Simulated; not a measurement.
## Single-point calculation of TiSi$_{2}$

- system: TiSi$_{2}$ (Cmcm, 6 atoms in the cell)
- method: DFT PBE, scalar-relativistic, plane waves, PAW, PAW set soft_1, no spin polarisation

The structure derives from a Materials Project entry. Figures and captions count atoms from 1; the log counts them from 0 in places.

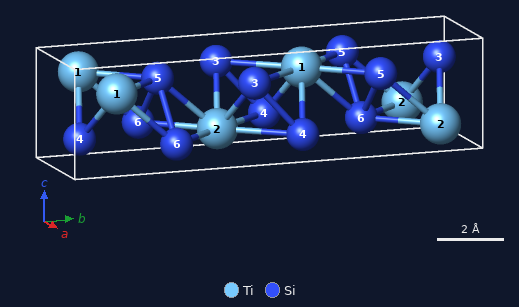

The structure (ball-and-stick view of the cell 2 times as large as that of the calculation, set on its symmetry axes, seen slightly off an axis; atoms are numbered from 1 in the order of the input). Near neighbours in the crystal (not all of them lie inside the picture): Ti has 10 Si at 2.50 to 2.76 Å; Si has 2 Si at 2.34 Å and 6 Ti at 2.50 to 2.76 Å; Si has 4 Si at 2.43 Å and 4 Ti at 2.61 Å.

## Key numbers

- outcome: converged
- space group (tolerance 0.01 Å): Cmcm (63)
- electrons treated: 40
- free energy: −7545.6731 eV
- Fermi energy: 14.013 eV
- gap on the k-point mesh: none (metallic)
- pressure: 14.33 GPa
- largest force (length of the vector): 0.173 eV/Å
- hardware: 4 threads of AMD EPYC (Zen 3), 32 GiB of memory available, shared host
- wall time: 12 s (CPU time 47 s)
- peak memory: 0.92 GiB

## Input file
```yaml
crystal:
  lattice:
    - [1.7135708946, -6.6833840775, 0.0]
    - [1.7135708946, 6.6833840775, 0.0]
    - [0.0, 0.0, 3.4577746761]
  atoms:
    - { symbol: Ti, position: [0.8968075259, 0.1031924741, 0.75] }
    - { symbol: Ti, position: [0.1031924741, 0.8968075259, 0.25] }
    - { symbol: Si, position: [0.5591373592, 0.4408626408, 0.75] }
    - { symbol: Si, position: [0.4408626408, 0.5591373592, 0.25] }
    - { symbol: Si, position: [0.2498287182, 0.7501712818, 0.75] }
    - { symbol: Si, position: [0.7501712818, 0.2498287182, 0.25] }
basis:
  ecutwfc: 520.0
kpoints:
  mp_grid: { grid: [12, 12, 12] }
hamiltonian:
  xc: pbe
  pseudopotentials: { kind: paw, paw: { folder: soft_1 } }
scf:
  occupations: { method: gaussian, width: 0.15 }
output:
  forces: true
  stress: true
  eigenvalues: true
  write_density: true
  write_potential: true
  elf: true
  volumetric_format: npy
```

Command:
```bash
dft run input.yaml --threads 4 --pin off --max-ram 8192MiB --backend cpu --events-out ev --progress --plain --runs-dir out
```

## What the program printed
```
basis.fft_grid_basis auto: the FFT boxes are laid along the combinations [[1, 1, 0], [0, 1, 0], [0, 0, 1]] of the cell's own vectors, 3.427, 6.900 and 3.458 Å long. The dense box has 27×54×27 points. Along the cell's own vectors, as sized, it would have 54×54×27, 2.00 times as many. Of the 8 symmetry operations that the crystal satisfies within crystal.symmetry.tolerance (time reversal apart; of a slab, those that keep its plane) the dense box along the cell's own vectors carries 8, and the one as laid loses 4 of those. basis.fft_grid_basis: typed keeps the cell's own vectors: state it where this run's energies or levels are differenced outside the engine with another run's, or held beside a run that keeps those vectors. Those combinations have planes normal to reciprocal vector 3, as the cell's own vectors have. Each planar average written beside output.write_density, output.write_potential has a row for each plane of the box: 27. The volumetric files lie along those combinations, not along the cell's own vectors: a cube or XSF file states them, and fields.json those of NumPy files.
Engine: dft, x86_64-unknown-linux-gnu
Pseudopotentials: kind: paw
Pseudopotential: Ti, paw, valence charge 12, recommended cutoff 420 eV (normal), [file]
Pseudopotential: Si, paw, valence charge 4, recommended cutoff 420 eV (normal), [file]
Functional definition: PBE
  parameter kappa = 0.804
  parameter beta = 0.06672455060314922
  exchange = pbe_x(kappa = kappa, mu = beta*pi^2/3)
  correlation = pbe_c(beta = beta)
Crystal: 6 atoms, lattice volume = 79.200 Å³
Basis set: ecut = 520 eV, 2127 PW (Γ), FFT grids on a1+a2, a2, a3, exchange–correlation on 54×108×54 points (8 copies of the dense FFT grid, shifted against one another)
Bands: 26, of which v1, the nominal top of the filled ones, is band 20 counted from 1 (19 counted from 0)
Symmetry: 8 space group operations
Space group: Cmcm (ITA 63), of the structure as read, at distance tolerance 4.3e-5 Å
k-points: 301 of 1728
Non-local potential: Ti, projectors of the file, l = 0: 3, l = 1: 2, l = 2: 3, l = 3: 1
Non-local potential: Si, projectors of the file, l = 0: 2, l = 1: 2, l = 2: 1
PAW form: soft (Blöchl's): semilocal exchange-correlation on the pseudo side does not see the compensation charge
PAW one-centre angular grid: Ti, 590 points (default); XC on 64 Gauss nodes
PAW one-centre angular grid: Si, 110 points (default); XC on 64 Gauss nodes
Initial density: superposition of atomic densities (chi_scale 0.1, normalization cell, long waves kept (reshape's long-wave potential 0.03 eV rms))
Initial wavefunctions: pseudopotential atomic-orbital guess
Functional: x = pbe(κ = 0.804, μ = 0.2195149727645171), c = pbe(β = 0.06672455060314922)
SCF iter   1: F=—  HF=-7546.309059 eV  |F-HF|=—  |Δ(HF+E_count)|=         —  Δρ=3.83e-2  dr2=2.72e0  ethr=3.10e-3  ⟨swp⟩=6.1  Hψ=36997  notcnv=0
preconditioner: auto → Kerker (q_TF=auto, 2.435 Å⁻¹)  [metal: Δε(μ)=0.009 eV  Ē_g=6.707 eV  σ=0.150 eV  W_gap=0.04  n_scr=18 (ndim 8)  ℏωp=20.4 eV  f_vac=0.000  D(μ)=1.58/eV (n_scr^D=10)]
SCF iter   2: F=—  HF=-7545.926209 eV  |F-HF|=—  |Δ(HF+E_count)|=   3.83e-1  Δρ=2.39e-2  dr2=1.08e0  ethr=3.10e-3  ⟨swp⟩=1.8  Hψ=10968  notcnv=0  defer=280
SCF iter   3: F=—  HF=-7545.675752 eV  |F-HF|=—  |Δ(HF+E_count)|=   2.50e-1  Δρ=2.77e-3  dr2=1.40e-2  ethr=2.69e-3  ⟨swp⟩=2.3  Hψ=11925  notcnv=0  defer=304
SCF iter   4: F=—  HF=-7545.673192 eV  |F-HF|=—  |Δ(HF+E_count)|=   2.56e-3  Δρ=1.09e-3  dr2=1.21e-3  ethr=3.51e-5  ⟨swp⟩=2.2  Hψ=12059  notcnv=0  defer=313
SCF iter   5: F=—  HF=-7545.673057 eV  |F-HF|=—  |Δ(HF+E_count)|=   1.34e-4  Δρ=2.50e-4  dr2=7.27e-5  ethr=3.04e-6  ⟨swp⟩=2.1  Hψ=9744  notcnv=0  defer=313
SCF iter   6: F=—  HF=-7545.673055 eV  |F-HF|=—  |Δ(HF+E_count)|=   1.96e-6  Δρ=4.08e-5  dr2=1.02e-6  ethr=1.82e-7  ⟨swp⟩=2.2  Hψ=10645  notcnv=0  defer=315
SCF iter   7: F=-7545.673055 eV  HF=-7545.673055 eV  |F-HF|=1.85e-8  |Δ(HF+E_count)|=   3.15e-7  Δρ=9.23e-6  dr2=3.89e-8  ethr=2.50e-10  ⟨swp⟩=13.4  Hψ=57924  notcnv=0
SCF 1 converged in 7 iterations: F = -7545.673055 eV  dr2 = 3.89e-8
  greatest PAW one-centre occupation: 0.999 electrons in one spin orbital (limit 2), on the Ti atom at site 1 (counted from 0), in its partial waves of l = 0
```

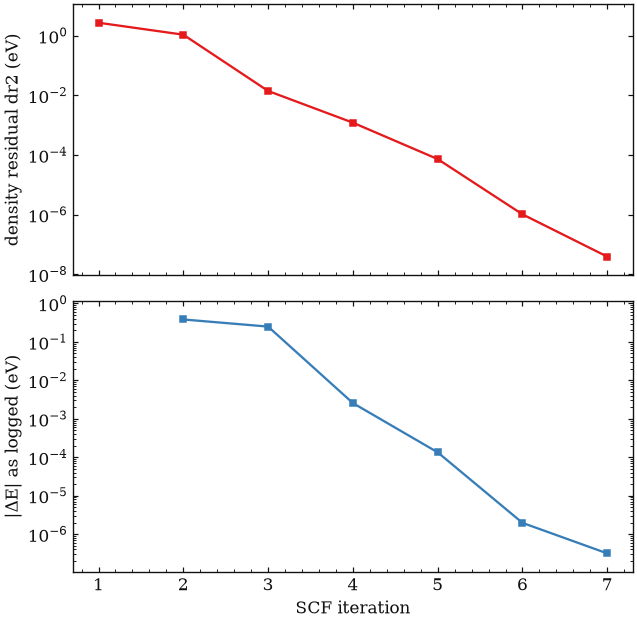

Convergence of the self-consistent field: density residual dr2 and size of the energy change against the SCF iteration. The residual falls at every step.

```
SCF converged after 7 iterations
Free energy (F): -7545.673055 eV
Harris-Foulkes:  -7545.673055 eV  (|F-HF|=1.85e-8)
Internal energy: -7545.656383 eV  (E = F + TS)
E sigma→0 (E₀):  -7545.664719 eV
Entropy (-TS):   -0.016672 eV (-2.779 meV/atom)
Fermi energy:    14.013289 eV
--- Per-component energies (eV) ---
  E_band       = -183.152810
  E_kinetic    = 747.356037
  E_local      = -2101.507635  (includes V_loc(G=0)·N_el)
  E_nonlocal   = 214.911700
  E_hartree    = 904.577399
  E_xc         = -469.207900
  E_vxc        = -496.947535  (∫ρ·V_xc dr)
  E_paw        = -4132.306980  (= ΣΔE_a)
  E_vpaw       = -356.120708  (= ΣTr[D̂ρ^β])
  E_aug_tail   = -0.000009  (compensation charges beyond the density's cutoff)
  E_ewald      = -2709.478995
  E_smearing   = -0.016672  (= −TS)
  E_closure    = 0.000000  (closes the sum)
  Σ components = -7545.673055   (vs F -7545.673055, Δ=0.00e0)
--- Forces (eV/Å), atoms counted from 1 ---
  atom   1  Ti     0.00000000    -0.06392498     0.00000000
  atom   2  Ti     0.00000000     0.06392498     0.00000000
  atom   3  Si     0.00000000    -0.17345125     0.00000000
  atom   4  Si     0.00000000     0.17345125     0.00000000
  atom   5  Si     0.00000000     0.01989789     0.00000000
  atom   6  Si     0.00000000    -0.01989789     0.00000000
  max |Σ_I F_I| component: 3.12e-17 eV/Å
--- Stress (GPa, compression-positive) ---
       16.116811       0.000000       0.000000
        0.000000       8.854191       0.000000
        0.000000       0.000000      18.021709
  P = ⅓ Tr σ = 14.3309 GPa (143.309 kbar)
--- Band table (eV; the first three rows and the last of 301) ---
  k-point 0: bands = ["-42.5748", "-42.5627", "-18.9908", "-18.9175", "-18.9065", "-18.9014", "-18.8792", "-18.8753", "0.4081", "2.7774", "5.0817", "10.5806", "10.8018", "10.9968", "11.1877", "11.5496", "11.6303", "11.7796", "11.9764", "14.5585", "14.9224", "14.9763", "15.1646", "15.2048", "15.5360", "16.2983"]
  k-point 1: bands = ["-42.5742", "-42.5626", "-18.9890", "-18.9167", "-18.9148", "-18.9011", "-18.8813", "-18.8778", "0.4963", "2.8508", "5.1655", "9.6453", "10.5072", "11.0456", "11.1951", "11.6401", "11.7672", "11.9668", "12.1575", "14.3611", "14.6597", "14.8359", "15.3457", "15.6111", "15.8911", "16.3498"]
  k-point 2: bands = ["-42.5725", "-42.5621", "-18.9846", "-18.9343", "-18.9143", "-18.9003", "-18.8970", "-18.8774", "0.7592", "3.0706", "5.4023", "8.3882", "9.5098", "11.1150", "11.1820", "11.6921", "11.9002", "11.9297", "12.8621", "13.9643", "14.3668", "14.5529", "15.6812", "15.9643", "16.3191", "16.3682"]
  k-point 300: bands = ["-42.5629", "-42.5629", "-19.0041", "-19.0041", "-18.9039", "-18.9039", "-18.9008", "-18.9008", "3.7668", "3.7668", "4.5562", "4.5562", "10.2235", "10.2235", "10.3976", "10.3976", "11.9040", "11.9040", "13.1447", "13.1447", "14.5993", "14.5993", "15.9325", "15.9325", "16.6929", "16.6929"]
```

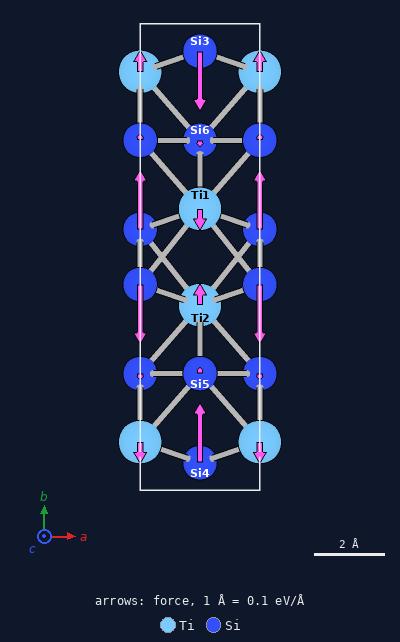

Forces on the atoms as pink arrows (ball-and-stick view of the cell 2 times as large as that of the calculation, set on its symmetry axes, along the c axis; atoms are numbered from 1 in the order of the input). The largest act on Si3, Si4 (0.17 eV/Å); Ti1, Ti2 (0.06 eV/Å). The geometry is not a stationary point of this energy.

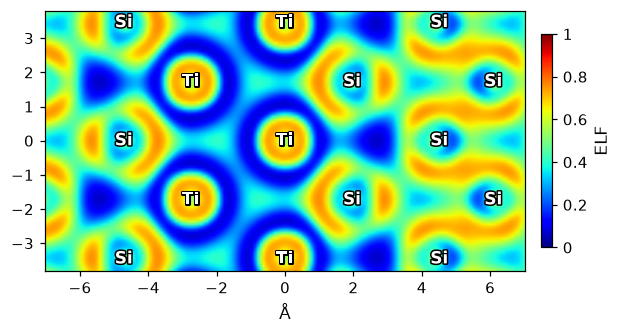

Electron localisation function on the (100) plane of the conventional cell. Ti–Si (2.61 Å): the ELF is about 0.40 at the midpoint. The strong features right at Ti lie inside the PAW spheres (semicore, d or f shells) and say nothing about bonding. In a PAW calculation such maps are meaningful between the atoms, not at the nuclei.

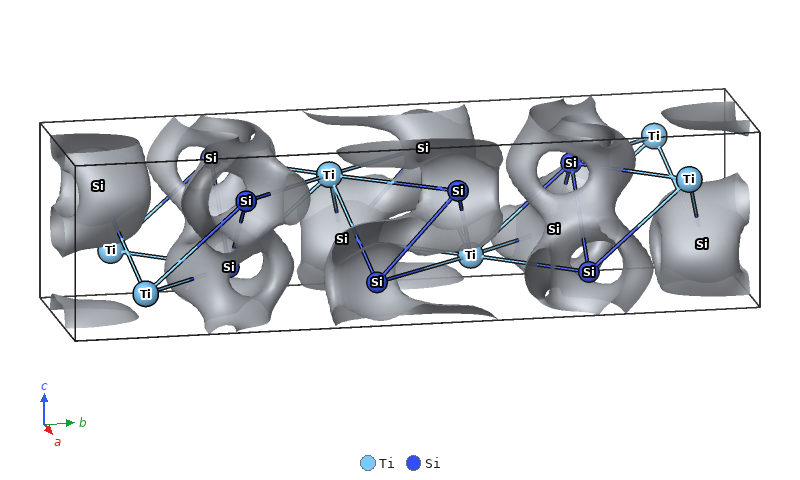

Isosurface of the ELF at 0.65 (grey), seen slightly off an axis. Only the valence region is drawn (cores and ρ < 0.01 e/Å³ removed). Sticks mark near contacts. The outline is the cell set on symmetry axes. The ELF exceeds this value in channels that run through the cell in one direction and sheets that run through the cell in two directions, counted in one cell of 12 atoms. Along the contacts the grid gives the following. Si–Si (2.34 Å): the ELF peaks at about 0.75 between the atoms (localised, shared-pair bonding). Ti–Si (2.50 Å): the ELF is about 0.40 at the midpoint.
